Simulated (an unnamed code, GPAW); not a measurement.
# EPR parameters of Cr³⁺ on Ti in SrTiO3

Wanted: g and the zero-field splitting of Cr³⁺ on Ti in SrTiO3. Measured values stand at the end.

Main program and level: unnamed code; DFT, PBE+U, plane-wave PAW, PAW set soft_1, collinear spin, scalar-relativistic.

## (1) The starting structure

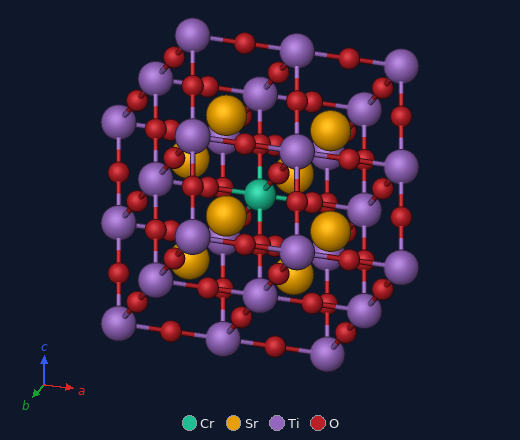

Start, viewed from a free direction; chromium teal, strontium orange, titanium purple, oxygen red. Some periodic images of atoms are drawn too.

The cell holds 40 atoms: 1 Cr, 8 Sr, 7 Ti and 24 O. Cell: a = 7.811 Å, b = 7.811 Å, c = 7.811 Å, α = 90.0°, β = 90.0°, γ = 90.0°. It derives from SrTiO3 (Tausonite). Nearest the centre at fractional (0.000, 0.000, 0.000): Cr1 at 0.00 Å, O27 at 1.95 Å, O18 at 1.95 Å, O17 at 1.95 Å, O25 at 1.95 Å, O33 at 1.95 Å, O37 at 1.95 Å, Sr2 at 3.38 Å. The cell carries charge −1.

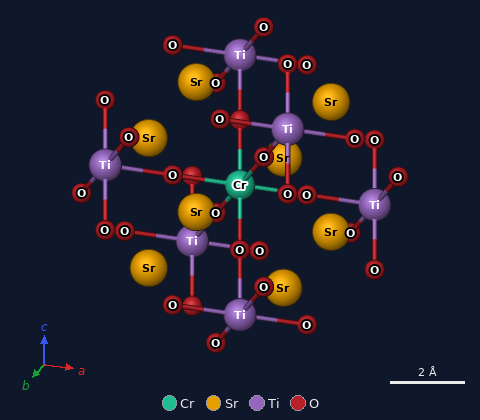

The atoms within 5 Å of the centre.

## (2) Relaxing the centre

The centre doesn't fit the host's site exactly, and g and the couplings hang on its bond lengths, so the atoms are relaxed first in the fixed host cell.

File input.yaml:

```yaml
crystal:
  lattice:
    - [7.81056, 0.0, 0.0]
    - [0.0, 7.81056, 0.0]
    - [0.0, 0.0, 7.81056]
  atoms:
    - { symbol: Cr, position: [0.0, 0.0, 0.0], spin: 3.0 }
    - { symbol: Sr, position: [0.25, 0.25, 0.25] }
    - { symbol: Sr, position: [0.25, 0.25, 0.75] }
    - { symbol: Sr, position: [0.25, 0.75, 0.25] }
    - { symbol: Sr, position: [0.25, 0.75, 0.75] }
    - { symbol: Sr, position: [0.75, 0.25, 0.25] }
    - { symbol: Sr, position: [0.75, 0.25, 0.75] }
    - { symbol: Sr, position: [0.75, 0.75, 0.25] }
    - { symbol: Sr, position: [0.75, 0.75, 0.75] }
    - { symbol: Ti, position: [0.0, 0.0, 0.5] }
    - { symbol: Ti, position: [0.0, 0.5, 0.0] }
    - { symbol: Ti, position: [0.0, 0.5, 0.5] }
    - { symbol: Ti, position: [0.5, 0.0, 0.0] }
    - { symbol: Ti, position: [0.5, 0.0, 0.5] }
    - { symbol: Ti, position: [0.5, 0.5, 0.0] }
    - { symbol: Ti, position: [0.5, 0.5, 0.5] }
    - { symbol: O, position: [0.0, 0.0, 0.25] }
    - { symbol: O, position: [0.0, 0.0, 0.75] }
    - { symbol: O, position: [0.0, 0.5, 0.25] }
    - { symbol: O, position: [0.0, 0.5, 0.75] }
    - { symbol: O, position: [0.5, 0.0, 0.25] }
    - { symbol: O, position: [0.5, 0.0, 0.75] }
    - { symbol: O, position: [0.5, 0.5, 0.25] }
    - { symbol: O, position: [0.5, 0.5, 0.75] }
    - { symbol: O, position: [0.0, 0.25, 0.0] }
    - { symbol: O, position: [0.0, 0.25, 0.5] }
    - { symbol: O, position: [0.0, 0.75, 0.0] }
    - { symbol: O, position: [0.0, 0.75, 0.5] }
    - { symbol: O, position: [0.5, 0.25, 0.0] }
    - { symbol: O, position: [0.5, 0.25, 0.5] }
    - { symbol: O, position: [0.5, 0.75, 0.0] }
    - { symbol: O, position: [0.5, 0.75, 0.5] }
    - { symbol: O, position: [0.25, 0.0, 0.0] }
    - { symbol: O, position: [0.25, 0.0, 0.5] }
    - { symbol: O, position: [0.25, 0.5, 0.0] }
    - { symbol: O, position: [0.25, 0.5, 0.5] }
    - { symbol: O, position: [0.75, 0.0, 0.0] }
    - { symbol: O, position: [0.75, 0.0, 0.5] }
    - { symbol: O, position: [0.75, 0.5, 0.0] }
    - { symbol: O, position: [0.75, 0.5, 0.5] }
magnetization:
  spin_polarized: true
total_charge: -1
kpoints:
  mp_grid: { grid: [2, 2, 2] }
scf:
  lower_state_search: "off"
  occupations: { method: fermi_dirac, width: 0.01 }
hamiltonian:
  xc: pbe
  hubbard:
    sites: [{ species: Cr, l: d, u_eff: 3.5 }]
    projectors: ortho-atomic
  pseudopotentials: { kind: paw, paw: { folder: soft_1 } }
output:
  forces: true
relax:
  f_tol: 0.03
  max_steps: 40
```

Run with:

```console
$ dft run input.yaml --threads 8 --pin off --max-ram 17408MiB --backend cpu --events-out ev --progress --plain --runs-dir out
```

Numbers of over 12 decimals in the logs are rounded to 6 here.

Log:

```text
Engine: dft, aarch64-unknown-linux-gnu
Pseudopotentials: kind: paw
Pseudopotential: Cr, paw, valence charge 14, recommended cutoff 420 eV (normal), soft_1/Cr.paw
Pseudopotential: Sr, paw, valence charge 10, recommended cutoff 420 eV (normal), soft_1/Sr.paw
Pseudopotential: Ti, paw, valence charge 12, recommended cutoff 420 eV (normal), soft_1/Ti.paw
Pseudopotential: O, paw, valence charge 6, recommended cutoff 420 eV (normal), soft_1/O.paw
Functional definition: PBE
  parameter kappa = 0.804
  parameter beta = 0.066725
  exchange = pbe_x(kappa = kappa, mu = beta*pi^2/3)
  correlation = pbe_c(beta = beta)
Crystal: 40 atoms, lattice volume = 476.482 Å³
Basis set: ecut = 420 eV, 9315 PW (Γ), exchange–correlation on 108×108×108 points (8 copies of the dense FFT grid, shifted against one another)
Bands: 203, of which v1, the nominal top of the filled ones, is band 162 counted from 1 (161 counted from 0)
Symmetry: 48 space group operations
Space group: Pm-3m (ITA 221), of the structure as read, at distance tolerance 7.8e-5 Å
Magnetic group: BNS 221.92 (UNI 1594), of the structure as read, at distance tolerance 7.8e-5 Å
k-points: 4 of 8
Non-local potential: Cr, projectors of the file, l = 0: 3, l = 1: 2, l = 2: 3, l = 3: 1
Non-local potential: Sr, projectors of the file, l = 0: 3, l = 1: 2, l = 2: 2
Non-local potential: Ti, projectors of the file, l = 0: 3, l = 1: 2, l = 2: 3, l = 3: 1
Non-local potential: O, projectors of the file, l = 0: 2, l = 1: 2, l = 2: 1
PAW form: soft (Blöchl's): semilocal exchange-correlation on the pseudo side does not see the compensation charge
[...]
atom  40  O      0.00101014    -0.00000000    -0.00000000
  max |Σ_I F_I| component: 5.64e-18 eV/Å
Occupation matrices written to <dir>
--- Relaxed structure (5 steps of the walk, 4 accepted, 0 SCFs on fresh bases) ---
  F+E_penalty+E_count = -62896.87757257 eV   max|allowed force component| = 2.046e-2 eV/Å
  atoms:
    - { symbol: Cr, position: [-1.1301277172618912e-19, 0, 0] }
    - { symbol: Sr, position: [0.246995, 0.246995, 0.246995] }
    - { symbol: Sr, position: [0.246995, 0.246995, 0.753005] }
    - { symbol: Sr, position: [0.246995, 0.753005, 0.246995] }
    - { symbol: Sr, position: [0.246995, 0.753005, 0.753005] }
    - { symbol: Sr, position: [0.753005, 0.246995, 0.246995] }
    - { symbol: Sr, position: [0.753005, 0.246995, 0.753005] }
    - { symbol: Sr, position: [0.753005, 0.753005, 0.246995] }
    - { symbol: Sr, position: [0.753005, 0.753005, 0.753005] }
    - { symbol: Ti, position: [-1.130127717261893e-19, 0, 0.5] }
    - { symbol: Ti, position: [-1.1301277172618932e-19, 0.5, 0] }
    - { symbol: Ti, position: [-1.1301277172618953e-19, 0.5, 0.5] }
    - { symbol: Ti, position: [0.5, 0, 0] }
    - { symbol: Ti, position: [0.5, 0, 0.5] }
    - { symbol: Ti, position: [0.5, 0.5, 0] }
    - { symbol: Ti, position: [0.5, 0.5, 0.5] }
    - { symbol: O, position: [-1.1301277172618917e-19, 0, 0.253418] }
    - { symbol: O, position: [-1.1301277172618917e-19, 0, 0.746582] }
    - { symbol: O, position: [-1.1301277172618948e-19, 0.5, 0.251014] }
    - { symbol: O, position: [-1.1301277172618948e-19, 0.5, 0.748986] }
    - { symbol: O, position: [0.5, 0, 0.251014] }
    - { symbol: O, position: [0.5, 0, 0.748986] }
    - { symbol: O, position: [0.5, 0.5, 0.250142] }
    - { symbol: O, position: [0.5, 0.5, 0.749858] }
[...]
- { symbol: O, position: [0.746582, 0, 0] }
    - { symbol: O, position: [0.748986, 0, 0.5] }
    - { symbol: O, position: [0.748986, 0.5, 0] }
    - { symbol: O, position: [0.749858, 0.5, 0.5] }
[key lines of the parts left out:]
SCF converged after 6 iterations
Magnetization: 3.0000 μB (163.0000 up, 160.0000 down)
Free energy (F): -62896.877573 eV
Fermi energy:    11.045177 eV
```

Elapsed: 40 s, on 8 threads of Arm Neoverse V2, shared host; peak memory 3.2 GiB; 5 min of CPU time.

The steps of the relaxation:

```csv
step,energy less that of the first step (eV),largest force component (eV/Å)
1,0.0000,0.9889
2,0.6454,0.8398
3,-0.1602,0.3557
4,-0.1785,0.0603
5,-0.1793,0.0205
```

Relaxation step 2 was tried and not accepted.

Forces are held to the 48 operations that the run works with; a distortion that breaks them can't arise in this run.

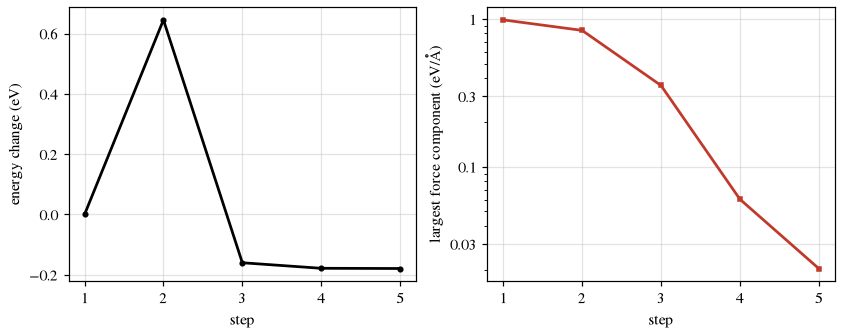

Energy and largest force along the relaxation.

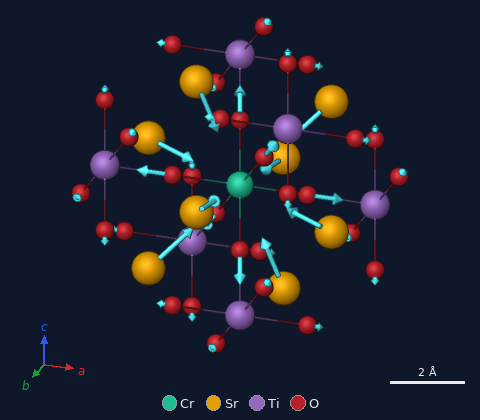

Displacements in the relaxation near the centre, exaggerated; the longest in the cell stands for 0.04 Å.

The atoms that moved most (Å):

```csv
atom,dx,dy,dz,length
Sr9,0.023,0.023,0.023,0.041
Sr7,0.023,-0.023,0.023,0.041
Sr5,-0.023,0.023,0.023,0.041
Sr8,0.023,0.023,-0.023,0.041
Sr3,-0.023,-0.023,0.023,0.041
Sr6,0.023,-0.023,-0.023,0.041
Sr4,-0.023,0.023,-0.023,0.041
Sr2,-0.023,-0.023,-0.023,0.041
```

The relaxed structure:

```cif
data_structure
_symmetry_space_group_name_H-M 'P 1'
_symmetry_Int_Tables_number 1
_cell_length_a 7.8106
_cell_length_b 7.8106
_cell_length_c 7.8106
_cell_angle_alpha 90.000
_cell_angle_beta 90.000
_cell_angle_gamma 90.000
_cell_volume 476.48
loop_
_atom_site_label
_atom_site_type_symbol
_atom_site_fract_x
_atom_site_fract_y
_atom_site_fract_z
_atom_site_occupancy
Cr1 Cr 0.00000 0.00000 0.00000 1
Sr2 Sr 0.24699 0.24699 0.24699 1
Sr3 Sr 0.24699 0.24699 0.75301 1
Sr4 Sr 0.24699 0.75301 0.24699 1
Sr5 Sr 0.24699 0.75301 0.75301 1
Sr6 Sr 0.75301 0.24699 0.24699 1
Sr7 Sr 0.75301 0.24699 0.75301 1
Sr8 Sr 0.75301 0.75301 0.24699 1
Sr9 Sr 0.75301 0.75301 0.75301 1
Ti10 Ti 0.00000 0.00000 0.50000 1
Ti11 Ti 0.00000 0.50000 0.00000 1
Ti12 Ti 0.00000 0.50000 0.50000 1
Ti13 Ti 0.50000 0.00000 0.00000 1
Ti14 Ti 0.50000 0.00000 0.50000 1
Ti15 Ti 0.50000 0.50000 0.00000 1
Ti16 Ti 0.50000 0.50000 0.50000 1
O17 O 0.00000 0.00000 0.25342 1
O18 O 0.00000 0.00000 0.74658 1
O19 O 0.00000 0.50000 0.25101 1
O20 O 0.00000 0.50000 0.74899 1
O21 O 0.50000 0.00000 0.25101 1
O22 O 0.50000 0.00000 0.74899 1
O23 O 0.50000 0.50000 0.25014 1
O24 O 0.50000 0.50000 0.74986 1
O25 O 0.00000 0.25342 0.00000 1
O26 O 0.00000 0.25101 0.50000 1
O27 O 0.00000 0.74658 0.00000 1
O28 O 0.00000 0.74899 0.50000 1
O29 O 0.50000 0.25101 0.00000 1
O30 O 0.50000 0.25014 0.50000 1
O31 O 0.50000 0.74899 0.00000 1
O32 O 0.50000 0.74986 0.50000 1
O33 O 0.25342 0.00000 0.00000 1
O34 O 0.25101 0.00000 0.50000 1
O35 O 0.25101 0.50000 0.00000 1
O36 O 0.25014 0.50000 0.50000 1
O37 O 0.74658 0.00000 0.00000 1
O38 O 0.74899 0.00000 0.50000 1
O39 O 0.74899 0.50000 0.00000 1
O40 O 0.74986 0.50000 0.50000 1
```

The relaxation ends 4.5 meV an atom lower, with a largest force component of 0.020 eV/Å.

## (3) Ground state and spin-orbit pass

One collinear run gives the spin density; a second pass then couples the two spin channels by spin-orbit coupling for several directions of the moment, which gives orbital moments and direction energies. U = 3.5 eV on Cr (orthogonalised atomic projectors) is meant to offset the tendency of semilocal functionals to spread the spin.

File input.yaml:

```yaml
crystal:
  lattice:
    - [7.81056, 0.0, 0.0]
    - [0.0, 7.81056, 0.0]
    - [0.0, 0.0, 7.81056]
  atoms:
    - { symbol: Cr, position: [0.0, 0.0, 0.0], spin: 2.36 }
    - { symbol: Sr, position: [0.2469946463, 0.2469946463, 0.2469946463] }
    - { symbol: Sr, position: [0.2469946463, 0.2469946463, 0.7530053537] }
    - { symbol: Sr, position: [0.2469946463, 0.7530053537, 0.2469946463] }
    - { symbol: Sr, position: [0.2469946463, 0.7530053537, 0.7530053537] }
    - { symbol: Sr, position: [0.7530053537, 0.2469946463, 0.2469946463] }
    - { symbol: Sr, position: [0.7530053537, 0.2469946463, 0.7530053537] }
    - { symbol: Sr, position: [0.7530053537, 0.7530053537, 0.2469946463] }
    - { symbol: Sr, position: [0.7530053537, 0.7530053537, 0.7530053537] }
    - { symbol: Ti, position: [0.0, 0.0, 0.5] }
    - { symbol: Ti, position: [0.0, 0.5, 0.0] }
    - { symbol: Ti, position: [0.0, 0.5, 0.5] }
    - { symbol: Ti, position: [0.5, 0.0, 0.0] }
    - { symbol: Ti, position: [0.5, 0.0, 0.5] }
    - { symbol: Ti, position: [0.5, 0.5, 0.0] }
    - { symbol: Ti, position: [0.5, 0.5, 0.5] }
    - { symbol: O, position: [0.0, 0.0, 0.2534178347] }
    - { symbol: O, position: [0.0, 0.0, 0.7465821653] }
    - { symbol: O, position: [0.0, 0.5, 0.2510137738] }
    - { symbol: O, position: [0.0, 0.5, 0.7489862262] }
    - { symbol: O, position: [0.5, 0.0, 0.2510137738] }
    - { symbol: O, position: [0.5, 0.0, 0.7489862262] }
    - { symbol: O, position: [0.5, 0.5, 0.2501420201] }
    - { symbol: O, position: [0.5, 0.5, 0.7498579799] }
    - { symbol: O, position: [0.0, 0.2534178347, 0.0] }
    - { symbol: O, position: [0.0, 0.2510137738, 0.5] }
    - { symbol: O, position: [0.0, 0.7465821653, 0.0] }
    - { symbol: O, position: [0.0, 0.7489862262, 0.5] }
    - { symbol: O, position: [0.5, 0.2510137738, 0.0] }
    - { symbol: O, position: [0.5, 0.2501420201, 0.5] }
    - { symbol: O, position: [0.5, 0.7489862262, 0.0] }
    - { symbol: O, position: [0.5, 0.7498579799, 0.5] }
    - { symbol: O, position: [0.2534178347, 0.0, 0.0] }
    - { symbol: O, position: [0.2510137738, 0.0, 0.5] }
    - { symbol: O, position: [0.2510137738, 0.5, 0.0] }
    - { symbol: O, position: [0.2501420201, 0.5, 0.5] }
    - { symbol: O, position: [0.7465821653, 0.0, 0.0] }
    - { symbol: O, position: [0.7489862262, 0.0, 0.5] }
    - { symbol: O, position: [0.7489862262, 0.5, 0.0] }
    - { symbol: O, position: [0.7498579799, 0.5, 0.5] }
magnetization:
  spin_polarized: true
total_charge: -1
kpoints:
  mp_grid: { grid: [2, 2, 2] }
scf:
  lower_state_search: "off"
  occupations: { method: fermi_dirac, width: 0.01 }
hamiltonian:
  xc: pbe
  hubbard:
    sites: [{ species: Cr, l: d, u_eff: 3.5 }]
    projectors: ortho-atomic
  pseudopotentials: { kind: paw, paw: { folder: soft_1 } }
output:
  forces: true
  eigenstates:
    nscf_kmesh: { grid: [2, 2, 2] }
    top_band: c172
    magnetocrystalline_anisotropy:
      directions: [[1, 0, 0], [0, 1, 0], [0, 0, 1], [1, 1, 0], [1, 0, 1], [0, 1, 1]]
# [... lines on directions and stored grids left out ...]
```

Log:

```text
[...]
Crystal: 40 atoms, lattice volume = 476.482 Å³
Basis set: ecut = 420 eV, 9315 PW (Γ), exchange–correlation on 108×108×108 points (8 copies of the dense FFT grid, shifted against one another)
Bands: 203, of which v1, the nominal top of the filled ones, is band 162 counted from 1 (161 counted from 0)
Symmetry: 48 space group operations
[...]
k-points: 4 of 8
[...]
Starting moments: Σ|m| = 2.36 μB on 1 of 40 sites
[...]
SCF iter   1: F=—  HF=-62897.261690 eV  |F-HF|=—  |Δ(HF+E_count)|=         —  Δρ=2.89e-2 (↑2.89e-2 ↓2.89e-2)  dr2=1.58e1  dr2_m=2.54e-1  M=2.999 μB ∫|m|=3.301 μB  β_m=1.00  ethr=3.10e-3  ⟨swp⟩=8.1  Hψ=7385  notcnv=0  defer=68
[...]
SCF iter   5: F=—  HF=-62896.720309 eV  |F-HF|=—  |Δ(HF+E_count)|=   1.53e-1  Δρ=2.15e-3 (↑2.15e-3 ↓2.12e-3)  dr2=5.08e-2  dr2_m=1.33e-4  M=3.000 μB ∫|m|=3.362 μB  β_m=0.30  ethr=7.68e-5  ⟨swp⟩=2.0  Hψ=2606  notcnv=0  defer=242
[...]
spin-set hold released at iteration 5 (site moments contracting): the magnetisation degrees of freedom join the quasi-Newton model from the next iteration; the mixer history was flushed
SCF iter   6: F=—  HF=-62896.789328 eV  |F-HF|=—  |Δ(HF+E_count)|=   6.90e-2  Δρ=1.58e-3 (↑1.58e-3 ↓1.56e-3)  dr2=2.76e-2  dr2_m=2.44e-4  M=3.000 μB ∫|m|=3.345 μB  β_m=0.65  ethr=1.57e-5  ⟨swp⟩=2.5  Hψ=1817  notcnv=0  defer=242
[...]
SCF iter  14: F=-62896.877573 eV  HF=-62896.877573 eV  |F-HF|=8.17e-9  |Δ(HF+E_count)|=   8.15e-9  Δρ=1.07e-6 (↑9.49e-7 ↓1.07e-6)  dr2=2.07e-8  dr2_m=7.91e-11  M=3.000 μB ∫|m|=3.273 μB  ethr=3.10e-11  ⟨swp⟩=20.2  Hψ=14554  notcnv=0
SCF 1 converged in 14 iterations: F = -62896.877573 eV  dr2 = 2.07e-8
[...]
NSCF: frozen V_eff on 4 k-points
Magnetocrystalline anisotropy: 0 of 4 k-points coupled
Magnetocrystalline anisotropy: 4 of 4 k-points coupled
WARN: output.eigenstates.magnetocrystalline_anisotropy: its error can be most of it. The directions' energies differ by 1.86e-9 eV, and taking the induced magnetisation to first order in the spin–orbit coupling leaves an estimated error of 4.57e-8 eV. Compare self-consistent runs with magnetization.spin_orbit
SCF converged after 14 iterations
Magnetization: 3.0000 μB (163.0000 up, 160.0000 down)
Absolute magnetization: 3.2895 μB (∫|ρ↑−ρ↓|, with the PAW one-centre terms)
[...]
Per-site moments (μB) at R_I (Å): [(2.363657, 0.816476), (0.000832959, 1.125595), (0.000832959, 1.125595), (0.000832959, 1.125595), (0.000832959, 1.125595), (0.000832959, 1.125595), (0.000832959, 1.125595), (0.000832959, 1.125595), (0.000832959, 1.125595), (0.014528, 0.794452), (0.014528, 0.794452), (0.00525416, 0.802198), (0.014528, 0.794452), (0.00525416, 0.802198), (0.00525416, 0.802198), (3.855642200019691e-5, 0. [...]
Free energy (F): -62896.877573 eV
[...]
Internal energy: -62896.877573 eV  (E = F + TS)
E sigma→0 (E₀):  -62896.877573 eV
Fermi energy:    11.045157 eV
[...]
--- Forces (eV/Å), atoms counted from 1 ---
  atom   1  Cr     0.00000000     0.00000000     0.00000000
  atom   2  Sr     0.00199926     0.00199926     0.00199926
  atom   3  Sr     0.00199926     0.00199926    -0.00199926
  atom   4  Sr     0.00199926    -0.00199926     0.00199926
  atom   5  Sr     0.00199926    -0.00199926    -0.00199926
  atom   6  Sr    -0.00199926     0.00199926     0.00199926
  atom   7  Sr    -0.00199926     0.00199926    -0.00199926
  atom   8  Sr    -0.00199926    -0.00199926     0.00199926
  atom   9  Sr    -0.00199926    -0.00199926    -0.00199926
  atom  10  Ti    -0.00000000     0.00000000    -0.00000000
  atom  11  Ti    -0.00000000    -0.00000000     0.00000000
  atom  12  Ti     0.00000000    -0.00000000     0.00000000
  atom  13  Ti     0.00000000    -0.00000000     0.00000000
  atom  14  Ti    -0.00000000    -0.00000000     0.00000000
  atom  15  Ti    -0.00000000     0.00000000     0.00000000
  atom  16  Ti     0.00000000    -0.00000000    -0.00000000
  atom  17  O     -0.00000000     0.00000000     0.00047013
  atom  18  O     -0.00000000     0.00000000    -0.00047013
  atom  19  O     -0.00000000    -0.00000000    -0.02045271
  atom  20  O      0.00000000    -0.00000000     0.02045271
  atom  21  O     -0.00000000     0.00000000    -0.02045271
  atom  22  O     -0.00000000     0.00000000     0.02045271
  atom  23  O      0.00000000     0.00000000    -0.00093417
  atom  24  O      0.00000000     0.00000000     0.00093417
[...]
atom  33  O      0.00047013     0.00000000     0.00000000
  atom  34  O     -0.02045271    -0.00000000    -0.00000000
  atom  35  O     -0.02045271    -0.00000000     0.00000000
  atom  36  O     -0.00093417    -0.00000000     0.00000000
  atom  37  O     -0.00047013     0.00000000     0.00000000
  atom  38  O      0.02045271    -0.00000000    -0.00000000
  atom  39  O      0.02045271     0.00000000     0.00000000
  atom  40  O      0.00093417     0.00000000     0.00000000
  max |Σ_I F_I| component: 1.73e-17 eV/Å
--- Band table (eV; the first three rows and the last of 8) ---
[...]
Occupation matrices written to <dir>
```

The job ended after 1.7 min (8 threads; peak memory 5.5 GiB; 12 min of CPU time).

(Continued in part 2 of 2.)

[Logs are printed without paths, hosts, clocks, repeated set-up lines and the standing remarks that a program may print on its own settings, such as how far it seeks lower states.]

[Hosts, paths, dates, database ids (printed as entryN), source tags and the programs' standing remarks are cut or masked in the printed files.]
